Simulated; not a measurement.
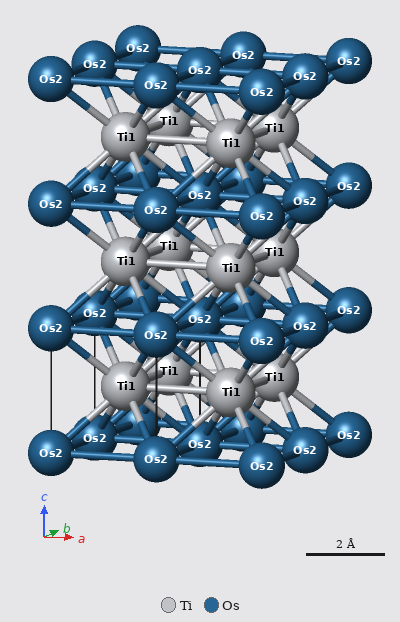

The input geometry of run A (ball-and-stick view of the cell of the calculation, repeated 2 × 2 × 3, seen slightly off an axis; atoms are numbered from 1 in the order of the input). An atom can appear more than once, as a periodic image. Near neighbours in the periodic cell (some may lie outside the picture): Ti has 8 Os at 2.63 Å and 4 Ti at 2.93 Å; Os has 4 Os at 2.93 Å and 8 Ti at 2.63 Å.

## Two runs on TiOs

System: TiOs (2 atoms in the cell).
Method of run A: DFT PBEsol, scalar-relativistic, plane waves, PAW, no spin polarisation.

The structure derives from an entry of the Crystallography Open Database. Text and figures count atoms from 1; the logs count them from 0 in places.

### Input file, run A
```yaml
crystal:
  lattice:
    - [2.926, 0.0, 0.0]
    - [0.0, 2.926, 0.0]
    - [0.0, 0.0, 3.234]
  atoms:
    - { symbol: Ti, position: [0.5, 0.5, 0.5] }
    - { symbol: Os, position: [0.0, 0.0, 0.0] }
basis:
  ecutwfc: 420
kpoints:
  mp_grid: { grid: [16, 16, 16] }
hamiltonian:
  xc: pbesol
scf:
  occupations: { method: gaussian, width: 0.15 }
output:
  forces: true
  stress: true
  eigenvalues: true
```

Command:
```bash
dft run input.yaml --threads 1 --pin off --max-ram 2560MiB --backend cpu --events-out ev --progress --plain --runs-dir out
```

Hardware: 1 thread of Arm Neoverse V1, 24 GiB of memory available, shared host.

### Output, shortened to warnings, some set-up lines, iterations and results (run A)
```
Basis set: ecut = 420 eV, 535 PW (Γ), exchange–correlation on 40×40×48 points (8 copies of the dense FFT grid, shifted against one another)
Symmetry: 16 space group operations
k-points: 405 of 4096
Initial density: superposition of atomic densities (neutral atoms: chi_scale 0, normalization atom), corrected by the library's trained network
[...]
SCF iter   1: F=—  HF=-13726.146769 eV  |F-HF|=—  |Δ(HF+E_count)|=         —  Δρ=6.28e-3  dr2=8.07e-3  ethr=1.77e-3  ⟨swp⟩=4.4  Hψ=28058  notcnv=0
SCF iter   2: F=—  HF=-13726.145280 eV  |F-HF|=—  |Δ(HF+E_count)|=   1.49e-3  Δρ=3.19e-3  dr2=2.34e-3  ethr=2.88e-5  ⟨swp⟩=1.1  Hψ=10898  notcnv=0
SCF iter   3: F=—  HF=-13726.144609 eV  |F-HF|=—  |Δ(HF+E_count)|=   6.70e-4  Δρ=3.58e-4  dr2=4.90e-5  ethr=8.36e-6  ⟨swp⟩=2.0  Hψ=10303  notcnv=0
SCF iter   4: F=—  HF=-13726.144566 eV  |F-HF|=—  |Δ(HF+E_count)|=   4.34e-5  Δρ=7.37e-5  dr2=1.24e-6  ethr=1.75e-7  ⟨swp⟩=2.1  Hψ=10021  notcnv=0
SCF iter   5: F=-13726.144566 eV  HF=-13726.144566 eV  |F-HF|=4.69e-8  |Δ(HF+E_count)|=   3.24e-8  Δρ=1.52e-5  dr2=7.53e-8  ethr=4.42e-9  ⟨swp⟩=2.0  Hψ=11291  notcnv=0
SCF iter   6: F=-13726.144566 eV  HF=-13726.144566 eV  |F-HF|=9.79e-10  |Δ(HF+E_count)|=   7.53e-9  Δρ=2.70e-6  dr2=1.64e-9  ethr=2.69e-10  ⟨swp⟩=2.3  Hψ=22639  notcnv=0
SCF 1 converged in 6 iterations: F = -13726.144566 eV  dr2 = 1.64e-9
SCF converged after 6 iterations
Free energy (F): -13726.144566 eV
Harris-Foulkes:  -13726.144566 eV  (|F-HF|=9.79e-10)
Internal energy: -13726.138056 eV  (E = F + TS)
E sigma→0 (E₀):  -13726.141311 eV
Entropy (-TS):   -0.006510 eV (-3.255 meV/atom)
Fermi energy:    21.533466 eV
--- Per-component energies (eV) ---
  E_band       = -192.007274
  E_kinetic    = 840.674019
  E_local      = -1502.101132  (includes V_loc(G=0)·N_el)
  E_nonlocal   = 9.447388
  E_hartree    = 625.700374
  E_xc         = -364.597972
  E_vxc        = -408.814263  (∫ρ·V_xc dr)
  E_paw        = -9902.474759  (= ΣΔE_a)
  E_vpaw       = -382.612643  (= ΣTr[D̂ρ^β])
  E_aug_tail   = 0.000040  (compensation charges beyond the density's cutoff)
  E_ewald      = -3433.173331
  E_core_change = 0.387317  (= ΣΔE_core)
  E_smearing   = -0.006510  (= −TS)
  E_closure    = -0.000000  (closes the sum)
  Σ components = -13726.144566   (vs F -13726.144566, Δ=0.00e0)
--- Forces (eV/Å), atoms counted from 1 ---
  atom   1  Ti     0.00000000    -0.00000000     0.00000000
  atom   2  Os    -0.00000000     0.00000000     0.00000000
  max |Σ_I F_I| component: 4.06e-29 eV/Å
--- Stress (GPa, compression-positive) ---
       21.937946       0.000000       0.000000
        0.000000      21.937946       0.000000
        0.000000       0.000000      -8.740666
  P = ⅓ Tr σ = 11.7117 GPa (117.117 kbar)
```

For run B the input was changed thus:
```diff
-    - [0.0, 0.0, 3.234]
+    - [0.0, 0.0, 2.926]
```

What does this change do to the results?

With the same functional and potentials, run B lies 132.7 meV per atom higher. The pressure goes from 11.71 to 48.30 GPa. The volume per atom goes from 13.84 to 12.53 Å³. The number of SCF iterations is the same. The irreducible k-points go from 405 to 165. The plane waves at Γ go from 535 to 461. On the same kind of shared host run B took about 0.33 times as long.

### Output, shortened to warnings, some set-up lines, iterations and results (run B)
```
Basis set: ecut = 420 eV, 461 PW (Γ), exchange–correlation on 40×40×40 points (8 copies of the dense FFT grid, shifted against one another)
Symmetry: 48 space group operations
k-points: 165 of 4096
Initial density: superposition of atomic densities (neutral atoms: chi_scale 0, normalization atom), corrected by the library's trained network
[...]
SCF iter   1: F=—  HF=-13725.882153 eV  |F-HF|=—  |Δ(HF+E_count)|=         —  Δρ=7.70e-3  dr2=1.07e-2  ethr=1.77e-3  ⟨swp⟩=4.3  Hψ=11603  notcnv=0
SCF iter   2: F=—  HF=-13725.880041 eV  |F-HF|=—  |Δ(HF+E_count)|=   2.11e-3  Δρ=4.02e-3  dr2=3.09e-3  ethr=3.81e-5  ⟨swp⟩=1.0  Hψ=4291  notcnv=0
SCF iter   3: F=—  HF=-13725.879228 eV  |F-HF|=—  |Δ(HF+E_count)|=   8.13e-4  Δρ=2.36e-4  dr2=9.82e-6  ethr=1.10e-5  ⟨swp⟩=2.0  Hψ=4355  notcnv=0
SCF iter   4: F=—  HF=-13725.879199 eV  |F-HF|=—  |Δ(HF+E_count)|=   2.94e-5  Δρ=7.27e-5  dr2=1.02e-6  ethr=3.51e-8  ⟨swp⟩=2.0  Hψ=5111  notcnv=0
SCF iter   5: F=-13725.879198 eV  HF=-13725.879198 eV  |F-HF|=4.37e-8  |Δ(HF+E_count)|=   1.81e-7  Δρ=1.44e-5  dr2=6.43e-8  ethr=3.64e-9  ⟨swp⟩=2.0  Hψ=4935  notcnv=0
SCF iter   6: F=-13725.879198 eV  HF=-13725.879198 eV  |F-HF|=1.06e-10  |Δ(HF+E_count)|=   1.95e-9  Δρ=1.40e-6  dr2=3.31e-10  ethr=2.30e-10  ⟨swp⟩=2.1  Hψ=9070  notcnv=0
SCF 1 converged in 6 iterations: F = -13725.879198 eV  dr2 = 3.31e-10
SCF converged after 6 iterations
Free energy (F): -13725.879198 eV
Harris-Foulkes:  -13725.879198 eV  (|F-HF|=1.06e-10)
Internal energy: -13725.873630 eV  (E = F + TS)
E sigma→0 (E₀):  -13725.876414 eV
Entropy (-TS):   -0.005569 eV (-2.784 meV/atom)
Fermi energy:    24.147283 eV
--- Per-component energies (eV) ---
  E_band       = -123.112277
  E_kinetic    = 849.263952
  E_local      = -1343.218894  (includes V_loc(G=0)·N_el)
  E_nonlocal   = 10.743349
  E_hartree    = 578.703878
  E_xc         = -367.468472
  E_vxc        = -412.623437  (∫ρ·V_xc dr)
  E_paw        = -9903.924765  (= ΣΔE_a)
  E_vpaw       = -384.685082  (= ΣTr[D̂ρ^β])
  E_aug_tail   = 0.000068  (compensation charges beyond the density's cutoff)
  E_ewald      = -3550.360064
  E_core_change = 0.387317  (= ΣΔE_core)
  E_smearing   = -0.005569  (= −TS)
  E_closure    = 0.000000  (closes the sum)
  Σ components = -13725.879198   (vs F -13725.879198, Δ=0.00e0)
--- Forces (eV/Å), atoms counted from 1 ---
  atom   1  Ti     0.00000000     0.00000000     0.00000000
  atom   2  Os    -0.00000000    -0.00000000     0.00000000
  max |Σ_I F_I| component: 5.78e-30 eV/Å
--- Stress (GPa, compression-positive) ---
       48.301335       0.000000       0.000000
        0.000000      48.301335       0.000000
        0.000000       0.000000      48.301335
  P = ⅓ Tr σ = 48.3013 GPa (483.013 kbar)
```

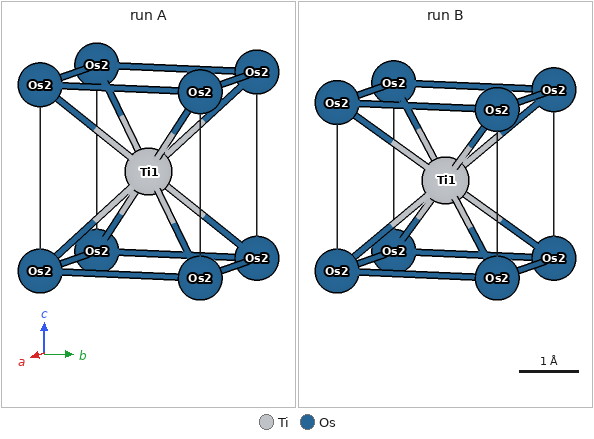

The two input geometries at one scale (ball-and-stick view of the cell of the calculation, seen slightly off an axis). No atom moves by more than 0.005 Å relative to the cell. The drawn cell changes as follows: a = b stay at 2.926 Å, c 3.234 → 2.926 Å (−9.5 %); the volume changes by −9.5 %. Among the contacts that change: Ti1–Os2 2.626 → 2.534 Å.

### The two runs side by side

| quantity | run A | run B |
| --- | --- | --- |
| outcome | converged | converged |
| free energy per atom (eV) | −6863.0723 | −6862.9396 |
| energy per atom, smearing taken to zero (eV) | −6863.0707 | −6862.9382 |
| gap on the mesh (eV) | 0.00 | 0.00 |
| pressure (GPa) | 11.71 | 48.30 |
| volume per atom (Å³) | 13.84 | 12.53 |
| largest force (eV/Å) | 0.000 | 0.000 |
| SCF iterations | 6 | 6 |
| irreducible k-points | 405 | 165 |
| plane waves at Γ | 535 | 461 |
| wall time (shared host) | 11 s | 3.6 s |

For both runs: Spin–orbit coupling is left out, which matters for Os. For run B: The cell is under a pressure of 48 GPa at this level, so it is not at its equilibrium volume.
